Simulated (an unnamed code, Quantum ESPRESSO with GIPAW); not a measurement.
**7Li and 13C NMR of LiBC4N4, calculated**

Wanted: NMR shieldings and quadrupolar couplings for each site of LiBC4N4.

Method: DFT, PBE, plane-wave PAW (pslibrary 1.0.0 recipes), scalar-relativistic, GIPAW; a patched development version of the program, in Quantum ESPRESSO with GIPAW 8.0dev (patched build).

### 1. Set-up

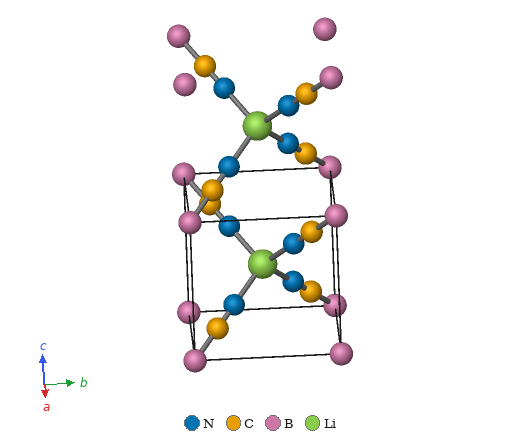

The starting structure, seen slightly off an axis (nitrogen blue, carbon orange, boron pink, lithium green). 1×1×2 cells are drawn. Bonds to atoms that aren't drawn are left out. Some periodic images of atoms are drawn too.

The cell is an entry of the Crystallography Open Database; it need not be the form that is stable at ambient conditions.

This structure had its atoms relaxed beforehand (DFT, PBE, plane-wave PAW (pslibrary 1.0.0 recipes), Quantum ESPRESSO with GIPAW), starting from the database entry, since shieldings follow bond lengths closely.

### 2. The SCF step

The shielding is a linear response of the occupied states, which this run provides. It is converged far beyond what an energy needs, since the response uses the wavefunctions themselves. No empty states are asked for: the response is solved without them. The mesh has a spacing of 0.29 Å⁻¹ at most. The PAW files were made with ld1.x from the pslibrary 1.0.0 recipes, with GIPAW reconstruction switched on.

Input file run_scf.py:

```python
from ase import Atoms
from ase.calculators.espresso import Espresso, EspressoProfile

atoms = Atoms(
    ['N', 'N', 'N', 'N', 'C', 'C', 'C', 'C', 'B', 'Li'],
    cell=[
        [5.48150000, 0.00000000, 0.00000000],
        [0.00000000, 5.48150000, 0.00000000],
        [0.00000000, 0.00000000, 5.48150000],
    ],
    scaled_positions=[
        [0.71101071, 0.71101071, 0.71101071],
        [0.28898929, 0.71101071, 0.28898929],
        [0.28898929, 0.28898929, 0.71101071],
        [0.71101071, 0.28898929, 0.28898929],
        [0.83322399, 0.83322399, 0.83322399],
        [0.16677601, 0.83322399, 0.16677601],
        [0.16677601, 0.16677601, 0.83322399],
        [0.83322399, 0.16677601, 0.16677601],
        [0.00000000, 0.00000000, 0.00000000],
        [0.50000000, 0.50000000, 0.50000000],
    ],
    pbc=True,
)
atoms.calc = Espresso(
    profile=EspressoProfile(command='mpirun -np 4 pw.x -nk 4', pseudo_dir='./'),
    pseudopotentials={
        'N': 'N.pbe-n-kjpaw_psl.1.0.0-gipaw.UPF',
        'C': 'C.pbe-n-kjpaw_psl.1.0.0-gipaw.UPF',
        'B': 'B.pbe-n-kjpaw_psl.1.0.0-gipaw.UPF',
        'Li': 'Li.pbe-sl-kjpaw_psl.1.0.0-gipaw.UPF',
    },
    input_data={
        'control': {'calculation': 'scf', 'prefix': 'x', 'outdir': './tmp/'},
        'system': {'ecutwfc': 55, 'ecutrho': 340, 'nbnd': 21},
        'electrons': {'conv_thr': 1.0e-10, 'mixing_beta': 0.7, 'electron_maxstep': 100},
    },
    kpts=(4, 4, 4),
    koffset=(0, 0, 0),
)
print('energy', atoms.get_potential_energy(), 'eV')
```

ASE writes espresso.pwi from it and starts pw.x, whose log goes to espresso.pwo.

Input file espresso.pwi:

```
&CONTROL
   calculation      = 'scf'
   outdir           = './tmp/'
   prefix           = 'x'
   pseudo_dir       = './'
/
&SYSTEM
   nbnd             = 21
   ecutwfc          = 55
   ecutrho          = 340
   ntyp             = 4
   nat              = 10
   ibrav            = 0
/
&ELECTRONS
   electron_maxstep = 100
   conv_thr         = 1e-10
   mixing_beta      = 0.7
/
&IONS
/
&CELL
/
&FCP
/
&RISM
/
ATOMIC_SPECIES
N 14.007 N.pbe-n-kjpaw_psl.1.0.0-gipaw.UPF
C 12.011 C.pbe-n-kjpaw_psl.1.0.0-gipaw.UPF
B 10.81 B.pbe-n-kjpaw_psl.1.0.0-gipaw.UPF
Li 6.94 Li.pbe-sl-kjpaw_psl.1.0.0-gipaw.UPF

K_POINTS automatic
4 4 4  0 0 0

CELL_PARAMETERS angstrom
5.48150000000000 0.00000000000000 0.00000000000000
0.00000000000000 5.48150000000000 0.00000000000000
0.00000000000000 0.00000000000000 5.48150000000000

ATOMIC_POSITIONS angstrom
N 3.8974052069 3.8974052069 3.8974052069  
N 1.5840947931 3.8974052069 1.5840947931  
N 1.5840947931 1.5840947931 3.8974052069  
N 3.8974052069 1.5840947931 1.5840947931  
C 4.5673173012 4.5673173012 4.5673173012  
C 0.9141826988 4.5673173012 0.9141826988  
C 0.9141826988 0.9141826988 4.5673173012  
C 4.5673173012 0.9141826988 0.9141826988  
B 0.0000000000 0.0000000000 0.0000000000  
Li 2.7407500000 2.7407500000 2.7407500000
```

Launch:

```bash
python run_scf.py
```

Output:

```text
Warning: card &CELL ignored
Warning: card &FCP ignored
Warning: card &RISM ignored

     using ibrav=0 with symmetry is DISCOURAGED, use correct ibrav instead

     bravais-lattice index     =            0
     lattice parameter (alat)  =      10.3585  a.u.
     unit-cell volume          =    1111.4626 (a.u.)^3
     number of atoms/cell      =           10
     number of atomic types    =            4
     number of electrons       =        42.00
     number of Kohn-Sham states=           21
     kinetic-energy cutoff     =      55.0000  Ry
     charge density cutoff     =     340.0000  Ry
     scf convergence threshold =      1.0E-10
     mixing beta               =       0.7000
     number of iterations used =            8  plain     mixing
     Exchange-correlation= SLA-PW-PBX-PBC
                           (   1   4   3   4   0   0   0)
[...]
N                 5.00    14.00700     N ( 1.00)
     C                 4.00    12.01100     C ( 1.00)
     B                 3.00    10.81000     B ( 1.00)
     Li                3.00     6.94000     Li( 1.00)

     24 Sym. Ops. (no inversion) found
[...]
number of k points=    10
[...]
Dense  grid:   117617 G-vectors     FFT dimensions: (  64,  64,  64)

     Smooth grid:    61349 G-vectors     FFT dimensions: (  50,  50,  50)

     Check: negative core charge=   -0.000008

     Initial potential from superposition of free atoms

     starting charge      41.9949, renormalised to      42.0000
     Starting wfcs are   41 randomized atomic wfcs

     Self-consistent Calculation

     iteration #  1     ecut=    55.00 Ry     beta= 0.70
     Davidson diagonalization with overlap
     ethr =  1.00E-02,  avg # of iterations =  2.0

     total energy              =    -212.51653113 Ry
     estimated scf accuracy    <       1.70881068 Ry

     iteration #  2     ecut=    55.00 Ry     beta= 0.70
     Davidson diagonalization with overlap
     ethr =  4.07E-03,  avg # of iterations =  4.4

     total energy              =    -212.44660554 Ry
     estimated scf accuracy    <       3.69652456 Ry

     iteration #  3     ecut=    55.00 Ry     beta= 0.70
     Davidson diagonalization with overlap
     ethr =  4.07E-03,  avg # of iterations =  3.1

     total energy              =    -213.14587380 Ry
     estimated scf accuracy    <       0.03117702 Ry

[...]
total energy              =    -213.16165844 Ry
[...]
iteration # 18     ecut=    55.00 Ry     beta= 0.70
     Davidson diagonalization with overlap
     ethr =  1.19E-10,  avg # of iterations =  3.0

     total energy              =    -213.16165844 Ry
     estimated scf accuracy    <          7.4E-09 Ry

     iteration # 19     ecut=    55.00 Ry     beta= 0.70
     Davidson diagonalization with overlap
     ethr =  1.76E-11,  avg # of iterations =  3.9

     End of self-consistent calculation
     [one-electron energies left out]

!    total energy              =    -213.16165845 Ry
     total all-electron energy =      -807.652568 Ry
     estimated scf accuracy    <          8.3E-11 Ry

     The total energy is the sum of the following terms:
     one-electron contribution =     -92.02872992 Ry
     hartree contribution      =      58.67557734 Ry
     xc contribution           =     -47.29808346 Ry
     ewald contribution        =     -70.72428741 Ry
     one-center paw contrib.   =     -61.78613500 Ry

     convergence has been achieved in  19 iterations
[...]
JOB DONE.
```

Elapsed: 22 s, on 4 MPI ranks of Arm Neoverse V2, shared host; peak memory 0.6 GiB; 85 s of CPU time.

It converged in 19 cycles to an estimated accuracy of 8e-11 Ry, on 10 irreducible k-points.

### 3. Shieldings

A uniform field breaks periodicity, so gipaw.x applies it as a wave of small q and takes the limit. It solves for the first-order states, builds the induced current and gets the field at each nucleus by Biot–Savart; the PAW spheres add what the smooth waves miss near the nuclei. pawproj makes the reconstruction use the PAW data sets' own projectors.

Input file nmr.in:

```
&inputgipaw
  job = 'nmr'
  prefix = 'x'
  tmp_dir = './tmp/'
  restart_mode = 'from_scratch'
  verbosity = 'low'
  q_gipaw = 0.01
  spline_ps = .true.
  conv_threshold = 1.0d-11
  use_nmr_macroscopic_shape = .false.
  pawproj(1) = .true.
  pawproj(2) = .true.
  pawproj(3) = .true.
  pawproj(4) = .true.
/
```

Launch:

```bash
mpirun -np 4 gipaw.x -in nmr.in > nmr.out
```

Output:

```text
[banner, memory and clock lines left out]
[a note of our patched build left out]

     Parallelizing q-star over 1 images

     IMPORTANT: XC functional enforced from input :
     Exchange-correlation= PBE
                           (   1   4   3   4   0   0   0)
     Any further DFT definition will be discarded
     Please, verify this is what you really want

     Check: negative core charge=   -0.000008
[...]
alpha_pv=     80.3463 eV

     spline_ps is .false., expect some extrapolation errors

     q-space interpolation up to    66.00 Rydberg

     GIPAW job: nmr
     NMR macroscopic correction: no
[...]
Computing the magnetic susceptibility     isolve=0    ethr=  0.1000E-10
     Starting from scratch
     k-point #    1 of    10      pool #  1    cpu time:       0.7
[...]
End of magnetic susceptibility calculation

     f-sum rule (1st term):
           -40.1323          0.0000          0.0000
             0.0000        -40.1323          0.0000
             0.0000          0.0000        -40.1323

     f-sum rule (2nd term):
            -0.5243          0.0000          0.0000
             0.0000         -0.5243          0.0000
             0.0000          0.0000         -0.5243

     f-sum rule (should be   -40.6550):
           -40.6566          0.0000          0.0000
             0.0000        -40.6566          0.0000
             0.0000          0.0000        -40.6566

[... susceptibilities left out ...]
     Contributions to the NMR chemical shifts: -------------------------------

     Macroscopic shape contribution in ppm:                    0.00
             0.0000          0.0000          0.0000
             0.0000          0.0000          0.0000
             0.0000          0.0000          0.0000

     Core contribution in ppm:

     Atom  1  N   pos: (  0.711011  0.711011  0.711011)  core sigma:         235.78
     Atom  2  N   pos: (  0.288989  0.711011  0.288989)  core sigma:         235.78
     Atom  3  N   pos: (  0.288989  0.288989  0.711011)  core sigma:         235.78
     Atom  4  N   pos: (  0.711011  0.288989  0.288989)  core sigma:         235.78
     Atom  5  C   pos: (  0.833224  0.833224  0.833224)  core sigma:         200.51
     Atom  6  C   pos: (  0.166776  0.833224  0.166776)  core sigma:         200.51
     Atom  7  C   pos: (  0.166776  0.166776  0.833224)  core sigma:         200.51
     Atom  8  C   pos: (  0.833224  0.166776  0.166776)  core sigma:         200.51
     Atom  9  B   pos: (  0.000000  0.000000  0.000000)  core sigma:         165.26
     Atom 10  Li  pos: (  0.500000  0.500000  0.500000)  core sigma:           0.00

     Bare contribution in ppm:

     Atom  1  N   pos: (  0.711011  0.711011  0.711011)  bare sigma:         -56.17
[...]
Atom  2  N   pos: (  0.288989  0.711011  0.288989)  bare sigma:         -56.17
[...]
Atom  3  N   pos: (  0.288989  0.288989  0.711011)  bare sigma:         -56.17
[...]
Atom  4  N   pos: (  0.711011  0.288989  0.288989)  bare sigma:         -56.17
[...]
Atom  5  C   pos: (  0.833224  0.833224  0.833224)  bare sigma:         -51.11
[...]
Atom  6  C   pos: (  0.166776  0.833224  0.166776)  bare sigma:         -51.11
[...]
Atom  7  C   pos: (  0.166776  0.166776  0.833224)  bare sigma:         -51.11
[...]
Atom  8  C   pos: (  0.833224  0.166776  0.166776)  bare sigma:         -51.11
[...]
Atom  9  B   pos: (  0.000000  0.000000  0.000000)  bare sigma:         -13.88
[...]
Atom 10  Li  pos: (  0.500000  0.500000  0.500000)  bare sigma:          19.08
[...]
Diamagnetic contribution in ppm:

     Atom  1  N   pos: (  0.711011  0.711011  0.711011)  dia sigma:           5.79
[...]
Atom  2  N   pos: (  0.288989  0.711011  0.288989)  dia sigma:           5.79
[...]
Atom  3  N   pos: (  0.288989  0.288989  0.711011)  dia sigma:           5.79
[...]
Atom  4  N   pos: (  0.711011  0.288989  0.288989)  dia sigma:           5.79
[...]
Atom  5  C   pos: (  0.833224  0.833224  0.833224)  dia sigma:           4.66
[...]
Atom  6  C   pos: (  0.166776  0.833224  0.166776)  dia sigma:           4.66
[...]
Atom  7  C   pos: (  0.166776  0.166776  0.833224)  dia sigma:           4.66
[...]
Atom  8  C   pos: (  0.833224  0.166776  0.166776)  dia sigma:           4.66
[...]
Atom  9  B   pos: (  0.000000  0.000000  0.000000)  dia sigma:           3.19
[...]
Atom 10  Li  pos: (  0.500000  0.500000  0.500000)  dia sigma:          70.20
[...]
Paramagnetic contribution in ppm:

     Atom  1  N   pos: (  0.711011  0.711011  0.711011)  para sigma:        -175.96
[...]
Atom  2  N   pos: (  0.288989  0.711011  0.288989)  para sigma:        -175.96
[...]
Atom  3  N   pos: (  0.288989  0.288989  0.711011)  para sigma:        -175.96
[...]
Atom  4  N   pos: (  0.711011  0.288989  0.288989)  para sigma:        -175.96
[...]
Atom  5  C   pos: (  0.833224  0.833224  0.833224)  para sigma:         -90.34
[...]
Atom  6  C   pos: (  0.166776  0.833224  0.166776)  para sigma:         -90.34
[...]
Atom  7  C   pos: (  0.166776  0.166776  0.833224)  para sigma:         -90.34
[...]
Atom  8  C   pos: (  0.833224  0.166776  0.166776)  para sigma:         -90.34
[...]
Atom  9  B   pos: (  0.000000  0.000000  0.000000)  para sigma:         -21.24
[...]
Atom 10  Li  pos: (  0.500000  0.500000  0.500000)  para sigma:          -1.58
[...]
Paramagnetic US occ-occ contribution in ppm:

     Atom  1  N   pos: (  0.711011  0.711011  0.711011)  para_oo sigma:          -1.67
[...]
Atom  2  N   pos: (  0.288989  0.711011  0.288989)  para_oo sigma:          -1.67
[...]
Atom  3  N   pos: (  0.288989  0.288989  0.711011)  para_oo sigma:          -1.67
[...]
Atom  4  N   pos: (  0.711011  0.288989  0.288989)  para_oo sigma:          -1.67
[...]
Atom  5  C   pos: (  0.833224  0.833224  0.833224)  para_oo sigma:          -1.08
[...]
Atom  6  C   pos: (  0.166776  0.833224  0.166776)  para_oo sigma:          -1.08
[...]
Atom  7  C   pos: (  0.166776  0.166776  0.833224)  para_oo sigma:          -1.08
[...]
Atom  8  C   pos: (  0.833224  0.166776  0.166776)  para_oo sigma:          -1.08
[...]
Atom  9  B   pos: (  0.000000  0.000000  0.000000)  para_oo sigma:          -0.14
[...]
Atom 10  Li  pos: (  0.500000  0.500000  0.500000)  para_oo sigma:          -0.01
[...]
Paramagnetic US L_R Q_R contribution in ppm:

     Atom  1  N   pos: (  0.711011  0.711011  0.711011)  para_lq sigma:         -53.55
[...]
Atom  2  N   pos: (  0.288989  0.711011  0.288989)  para_lq sigma:         -53.55
[...]
Atom  3  N   pos: (  0.288989  0.288989  0.711011)  para_lq sigma:         -53.55
[...]
Atom  4  N   pos: (  0.711011  0.288989  0.288989)  para_lq sigma:         -53.55
[...]
Atom  5  C   pos: (  0.833224  0.833224  0.833224)  para_lq sigma:         -20.77
[...]
Atom  6  C   pos: (  0.166776  0.833224  0.166776)  para_lq sigma:         -20.77
[...]
Atom  7  C   pos: (  0.166776  0.166776  0.833224)  para_lq sigma:         -20.77
[...]
Atom  8  C   pos: (  0.833224  0.166776  0.166776)  para_lq sigma:         -20.77
[...]
Atom  9  B   pos: (  0.000000  0.000000  0.000000)  para_lq sigma:          -2.90
[...]
Atom 10  Li  pos: (  0.500000  0.500000  0.500000)  para_lq sigma:          -0.16
[...]
Total NMR chemical shifts in ppm: ---------------------------------------
     (adopting the Simpson convention for anisotropy and asymmetry)-----------

     Atom  1  N   pos: (  0.711011  0.711011  0.711011)  Total sigma:         -45.79
           -45.7863        165.9593        165.9593
           165.9593        -45.7863        165.9593
           165.9593        165.9593        -45.7863

     N       1    anisotropy:    497.88    eta:    0.0000
[...]
Atom  2  N   pos: (  0.288989  0.711011  0.288989)  Total sigma:         -45.79
[... its tensor is left out ...]
     Atom  3  N   pos: (  0.288989  0.288989  0.711011)  Total sigma:         -45.79
[... its tensor is left out ...]
     Atom  4  N   pos: (  0.711011  0.288989  0.288989)  Total sigma:         -45.79
[... its tensor is left out ...]
     Atom  5  C   pos: (  0.833224  0.833224  0.833224)  Total sigma:          41.87
            41.8706        116.0927        116.0927
           116.0927         41.8706        116.0927
           116.0927        116.0927         41.8706

     C       5    anisotropy:    348.28    eta:    0.0000
[...]
Atom  6  C   pos: (  0.166776  0.833224  0.166776)  Total sigma:          41.87
[... its tensor is left out ...]
     Atom  7  C   pos: (  0.166776  0.166776  0.833224)  Total sigma:          41.87
[... its tensor is left out ...]
     Atom  8  C   pos: (  0.833224  0.166776  0.166776)  Total sigma:          41.87
[... its tensor is left out ...]
     Atom  9  B   pos: (  0.000000  0.000000  0.000000)  Total sigma:         130.30
           130.3020         -0.0000          0.0000
             0.0000        130.3020         -0.0000
             0.0000         -0.0000        130.3020

     B       9    anisotropy:      0.00    eta:    0.0000
[...]
Atom 10  Li  pos: (  0.500000  0.500000  0.500000)  Total sigma:          87.53
            87.5276         -0.0000         -0.0000
            -0.0000         87.5276         -0.0000
            -0.0000         -0.0000         87.5276

     Li     10    anisotropy:      0.00    eta:    0.0000
[...]
```

It took 3 min on 4 MPI ranks; peak memory 0.5 GiB.

[end of part 1 of 2]

[Banner, clock, file and message-heading lines were taken out of the pw.x and gipaw.x logs.]

[Logs are printed without paths, hosts, clocks, repeated set-up lines and the standing remarks that a program may print on its own settings, such as how far it seeks lower states.]

[Hosts, paths, dates, database ids (printed as entryN), source tags and the programs' standing remarks are cut or masked in the printed files.]

[Where no reference line passes its bar on scatter, no shift is given, so a measured shift of this compound may stand uncompared.]
